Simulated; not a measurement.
# Monolayer Fe3Se4: surface electronic structure, part 4 of 4

Wanted: the bands by layer, the work function or ionisation potential, and valence spectra of monolayer Fe3Se4.

DFT, LDA, plane-wave PAW, default files, scalar-relativistic.

So far, work function, upper face (eV): step 3 (relaxation) 5.57; step 4 (layer-resolved bands, DOS and potential) 5.57.

## 5. Core levels by total-energy differences

System of this step: Fe3Se4. The cell holds 28 atoms: 16 Se and 12 Fe. Cell: a = 7.023 Å, b = 7.023 Å, c = 23.441 Å, α = 90.0°, β = 90.0°, γ = 120.0°. It derives from Fe3Se4. How the cell was made: sheets cut from a layered crystal; 1 sheet. Regions: L1, 4 atoms (4 Se); L2, 4 atoms (4 Fe); L3, 4 atoms (4 Se); mid, 4 atoms (4 Fe); rest, 12 atoms (8 Se and 4 Fe). Vacuum lies along c.

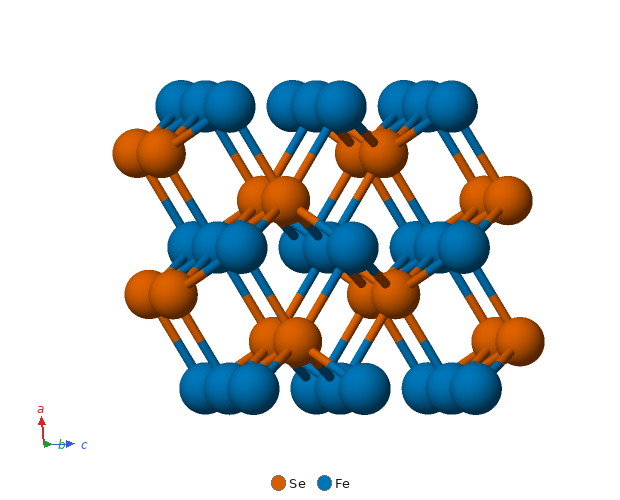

The cell of this step (selenium orange, iron blue). Some periodic images of atoms are drawn too.

Core levels are what XPS measures. Each chosen atom gets a core hole in a self-consistent pass of its own, in a cell repeated 2×2×1 to part the hole from its images.

input.yaml reads:

```yaml
crystal:
  lattice:
    - [7.022895702, -6.0e-10, 0.0]
    - [-3.5114478505, 6.0820060863, 0.0]
    - [0.0, 0.0, 23.4405752589]
  atoms:
    - { symbol: Se, position: [0.1666666667, 0.3333333333, 0.6557759769] }
    - { symbol: Se, position: [0.1666666667, 0.8333333333, 0.6557759769] }
    - { symbol: Se, position: [0.6666666667, 0.3333333333, 0.6557759769] }
    - { symbol: Se, position: [0.6666666667, 0.8333333333, 0.6557759769] }
    - { symbol: Fe, position: [0.0, 0.0, 0.6034259006], spin: 3.0 }
    - { symbol: Fe, position: [0.0, 0.5, 0.6034259006], spin: 3.0 }
    - { symbol: Fe, position: [0.5, 0.0, 0.6034259006], spin: 3.0 }
    - { symbol: Fe, position: [0.5, 0.5, 0.6034259006], spin: 3.0 }
    - { symbol: Se, position: [0.3333333333, 0.1666666667, 0.5511896277] }
    - { symbol: Se, position: [0.3333333333, 0.6666666667, 0.5511896277] }
    - { symbol: Se, position: [0.8333333333, 0.1666666667, 0.5511896277] }
    - { symbol: Se, position: [0.8333333333, 0.6666666667, 0.5511896277] }
    - { symbol: Fe, position: [0.0, 0.0, 0.5], spin: 3.0 }
    - { symbol: Fe, position: [0.0, 0.5, 0.5], spin: 3.0 }
    - { symbol: Fe, position: [0.5, 0.0, 0.5], spin: 3.0 }
    - { symbol: Fe, position: [0.5, 0.5, 0.5], spin: 3.0 }
    - { symbol: Se, position: [0.1666666667, 0.3333333333, 0.4488103723] }
    - { symbol: Se, position: [0.1666666667, 0.8333333333, 0.4488103723] }
    - { symbol: Se, position: [0.6666666667, 0.3333333333, 0.4488103723] }
    - { symbol: Se, position: [0.6666666667, 0.8333333333, 0.4488103723] }
    - { symbol: Fe, position: [0.0, 0.0, 0.3965740994], spin: 3.0 }
    - { symbol: Fe, position: [0.0, 0.5, 0.3965740994], spin: 3.0 }
    - { symbol: Fe, position: [0.5, 0.0, 0.3965740994], spin: 3.0 }
    - { symbol: Fe, position: [0.5, 0.5, 0.3965740994], spin: 3.0 }
    - { symbol: Se, position: [0.3333333333, 0.1666666667, 0.3442240231] }
    - { symbol: Se, position: [0.3333333333, 0.6666666667, 0.3442240231] }
    - { symbol: Se, position: [0.8333333333, 0.1666666667, 0.3442240231] }
    - { symbol: Se, position: [0.8333333333, 0.6666666667, 0.3442240231] }
magnetization:
  spin_polarized: true
kpoints:
  mp_grid: { grid: [6, 6, 1] }
scf:
  occupations: { method: fermi_dirac, width: 0.05 }
  n_extra_bands: 8
hamiltonian:
  xc: lda
  pseudopotentials: { kind: paw }
output:
  forces: true
  write_potential: true
  volumetric_format: []
  core_levels: { shells: { Fe: "2p", Se: "3d" }, counted_from: fermi_level }
```

Command:

```console
$ dft run input.yaml --threads 4 --pin off --max-ram 14336MiB --backend cpu --events-out ev --progress --plain --runs-dir out
```

Numbers of over 12 decimals in the logs are rounded to 6 here.

What it wrote:

```text
Error: inconsistent input (scf.n_extra_bands): n_bands = 232 cannot host the net starting moment |Σ_I m_I| = 36.0000 μB: with N_el = 448 the majority spin channel must hold (N_el + |M|)/2 = 242.0000 electrons at no more than one per band — at least 242 bands (232 bands cap the reachable moment at 2·n_bands − N_el = 16.0000 μB); raise scf.n_extra_bands until at least 242 bands are solved (omitted, it auto-derives to 291) or lower the seeds (crystal.atoms[].spin / magnetization.per_species / magnetization.initial_magnetization)
```

Wall time 0.11 s (4 threads of Intel Xeon at 2.70GHz, shared host); peak memory 0.097 GiB.

The run ended with an error.

The program's message: “Error: inconsistent input (scf.n_extra_bands): n_bands = 232 cannot host the net starting moment |Σ_I m_I| = 36.0000 μB: with N_el = 448 the majority spin channel must hold (N_el + |M|)/2 = 242.0000 e …”

## 6. Density and potential on the grid

System of this step: Fe3Se4. The cell holds 7 atoms: 4 Se and 3 Fe. Cell: a = 3.511 Å, b = 3.511 Å, c = 23.441 Å, α = 90.0°, β = 90.0°, γ = 120.0°. It derives from Fe3Se4. How the cell was made: sheets cut from a layered crystal; 1 sheet. Regions: L1, 1 atom (1 Se); L2, 1 atom (1 Fe); L3, 1 atom (1 Se); mid, 1 atom (1 Fe); rest, 3 atoms (2 Se and 1 Fe). Vacuum lies along c.

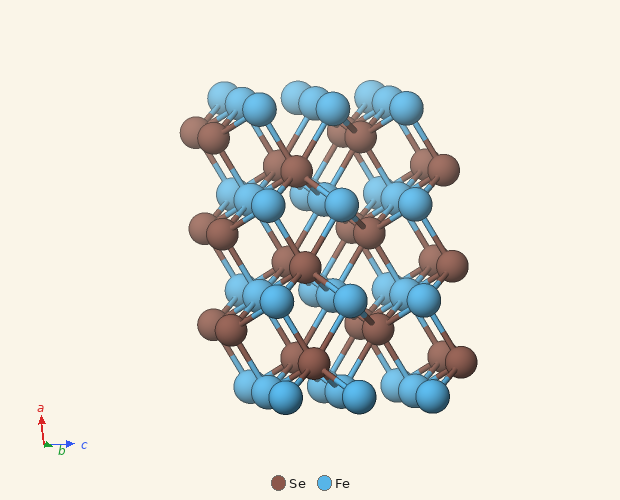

The cell of this step (selenium brown, iron blue). 3×2×1 cells are drawn. Some periodic images of atoms are drawn too.

The density, the localisation function and the potential are written on the grid, to look at the bonding.

input.yaml reads:

```yaml
crystal:
  lattice:
    - [3.511447851, -3.0e-10, 0.0]
    - [-1.7557239252, 3.0410030432, 0.0]
    - [0.0, 0.0, 23.4405752589]
  atoms:
    - { symbol: Se, position: [0.3333333333, 0.6666666667, 0.6557759769] }
    - { symbol: Fe, position: [0.0, 0.0, 0.6034259006], spin: 3.0 }
    - { symbol: Se, position: [0.6666666667, 0.3333333333, 0.5511896277] }
    - { symbol: Fe, position: [0.0, 0.0, 0.5], spin: 3.0 }
    - { symbol: Se, position: [0.3333333333, 0.6666666667, 0.4488103723] }
    - { symbol: Fe, position: [0.0, 0.0, 0.3965740994], spin: 3.0 }
    - { symbol: Se, position: [0.6666666667, 0.3333333333, 0.3442240231] }
magnetization:
  spin_polarized: true
kpoints:
  mp_grid: { grid: [12, 12, 1] }
scf:
  occupations: { method: fermi_dirac, width: 0.05 }
  n_extra_bands: 8
hamiltonian:
  xc: lda
  pseudopotentials: { kind: paw }
output:
  forces: true
  write_density: true
  write_potential: true
  elf: true
  volumetric_format: npy
```

What it wrote:

```text
[...]
Crystal: 7 atoms, lattice volume = 250.306 Å³
Basis set: ecut = 420 eV, 4861 PW (Γ)
Bands: 64, of which v1, the nominal top of the filled ones, is band 56 counted from 1 (55 counted from 0)
Symmetry: 12 space group operations
[...]
k-points: 19 of 144
[...]
Starting moments: Σ|m| = 9 μB on 3 of 7 sites
[...]
SCF iter  15: F=-34794.467739 eV  HF=-34794.467739 eV  |F-HF|=7.28e-12  |Δ(HF+E_count)|=   1.48e-9  Δρ=2.27e-7 (↑2.27e-7 ↓1.58e-7)  dr2=3.67e-10  dr2_m=9.50e-12  M=-0.000 μB ∫|m|=0.000 μB  ethr=3.34e-12  ⟨swp⟩=12.7  Hψ=18692  notcnv=0
SCF 1 converged in 15 iterations: F = -34794.467739 eV  dr2 = 3.67e-10
[...]
SCF converged after 15 iterations
Magnetization: -0.0000 μB (56.0000 up, 56.0000 down)
Absolute magnetization: 0.0000 μB (∫|ρ↑−ρ↓|, with the PAW one-centre terms)
[...]
Per-site moments (μB) at R_I (Å): [(6.625746764127677e-7, 0.977538), (-3.079612231114424e-6, 0.976969), (-4.336142293746361e-8, 0.971775), (-9.46959178557718e-7, 0.971775), (-4.3361423045805013e-8, 0.971775), (-3.079612230996885e-6, 0.976969), (6.625746764244031e-7, 0.977538)]
Free energy (F): -34794.467739 eV
[...]
Internal energy: -34794.429498 eV  (E = F + TS)
E sigma→0 (E₀):  -34794.448619 eV
Entropy (-TS):   -0.038240 eV (-5.463 meV/atom)
Fermi energy:    2.943312 eV
[...]
--- Forces (eV/Å), atoms counted from 1 ---
  atom   1  Se     0.00000000     0.00000000     0.13768603
  atom   2  Fe    -0.00000000    -0.00000000     0.09462142
  atom   3  Se     0.00000000     0.00000000     0.09746976
  atom   4  Fe     0.00000000     0.00000000     0.00000000
  atom   5  Se    -0.00000000    -0.00000000    -0.09746976
  atom   6  Fe     0.00000000     0.00000000    -0.09462142
  atom   7  Se    -0.00000000    -0.00000000    -0.13768603
  max |Σ_I F_I| component: 4.63e-18 eV/Å
--- Band table (eV; the first three rows and the last of 38) ---
  k-point 0 ↑: bands = [... 52 lower, 2.4656, 2.5070, 2.5070, 2.9388, 4.0483, 4.3111, 4.3111, 5.5558, ... 4 higher]
  k-point 1 ↑: bands = [... 52 lower, 2.4420, 2.5709, 2.6432, 3.2395, 3.9960, 4.0796, 4.2727, 5.1712, ... 4 higher]
  k-point 2 ↑: bands = [... 52 lower, 2.5851, 2.6362, 2.7489, 3.4157, 3.8977, 4.0574, 4.1365, 4.5331, ... 4 higher]
  k-point 18 ↓: bands = [... 52 lower, 2.4925, 2.5360, 2.5360, 2.9314, 2.9314, 3.1770, 3.1770, 4.1243, ... 4 higher]
```

Elapsed: 20 s, on 4 threads; peak memory 1.1 GiB.

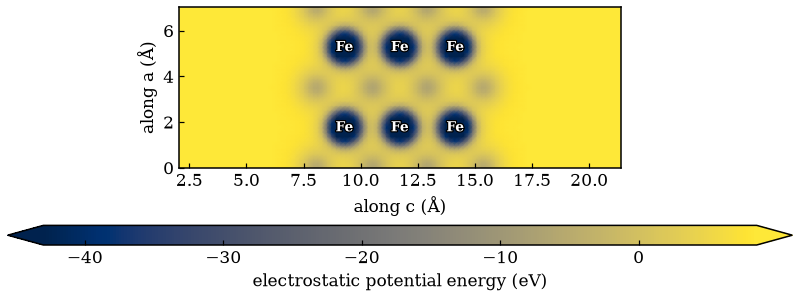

Electrostatic potential energy in the ca plane at fractional y = 0.000, with atoms of Fe within 0.2 Å of it. With pseudopotentials it is smooth inside the atoms' cores, unlike the true potential. The map starts off the cell's origin, so that atoms lie inside it. The far vacuum is left out of the map.

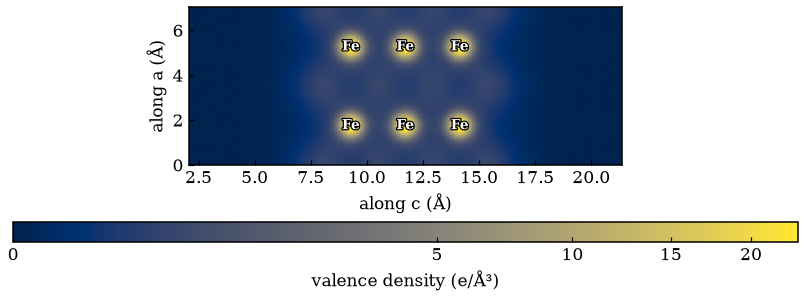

Valence density in the ca plane at fractional y = 0.000, with atoms of Fe within 0.2 Å of it. It is the smooth field of the valence electrons, not physical close to the nuclei. The map starts off the cell's origin, so that atoms lie inside it. The colour scale is stretched toward low values. The far vacuum is left out of the map.

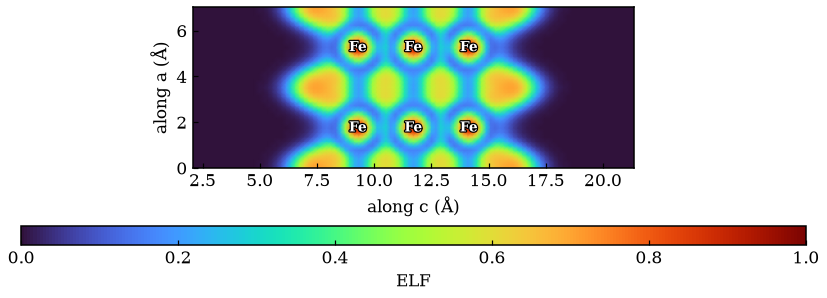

ELF in the ca plane at fractional y = 0.000, with atoms of Fe within 0.2 Å of it. It is the smooth field of the valence electrons, not physical close to the nuclei. The map starts off the cell's origin, so that atoms lie inside it. The far vacuum is left out of the map.

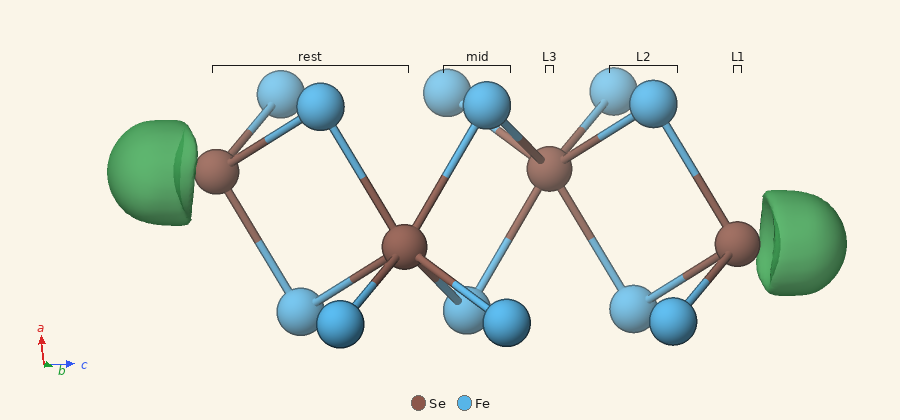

Surface of ELF = 0.81.

No moment survives the cycle: this start ends non-magnetic.

## 7. Results

| Quantity | Value |
| --- | --- |
| work function | 5.57 eV |
| Fe 3d centre of the filled part above −10 eV, from the plotted curve, middle | -2.09 eV |

**Reading.** The Fermi level of monolayer Fe3Se4 lies 5.57 eV below the vacuum. At 21.2 eV the valence spectrum has its highest listed peaks within 10.8 eV at 0.3 eV (Se 4p), 2.5 eV (Se 4p), 3.4 eV (Se 4p), 5.1 eV (Se 4p) and 6.9 eV (Se 4p). At 1486.7 eV the valence spectrum has its highest listed peaks within 13 eV at 0.4 eV (Fe 3d), 2.5 eV (Se 4p), 3.4 eV (Se 4p), 5.1 eV (Se 4p) and 12.8 eV (Se 4s). The shell named is the one with most of the intensity, cross sections included, not always the one with most states there. In the main run, from 1486.7 eV towards hard X-rays the Se 4s share grows by 28 points, as its cross section falls more slowly with photon energy than those of the shells it gains on. The structure comes from a computed Materials Project entry, not from a measurement. The in-plane lattice is the parent's, not this functional's own. Small or evenly spaced maxima in the DOS and spectra can be ripples of the k-mesh.

[Logs are printed without paths, hosts, clocks, repeated set-up lines and the standing remarks that a program may print on its own settings, such as how far it seeks lower states.]

[Hosts, paths, dates, database ids (printed as entryN), source tags and the programs' standing remarks are cut or masked in the printed files.]

[Maps of the electrostatic potential energy from the program leave out the sawtooth potential of an applied field or a dipole correction, so their vacuum need not be flat; work functions include it.]
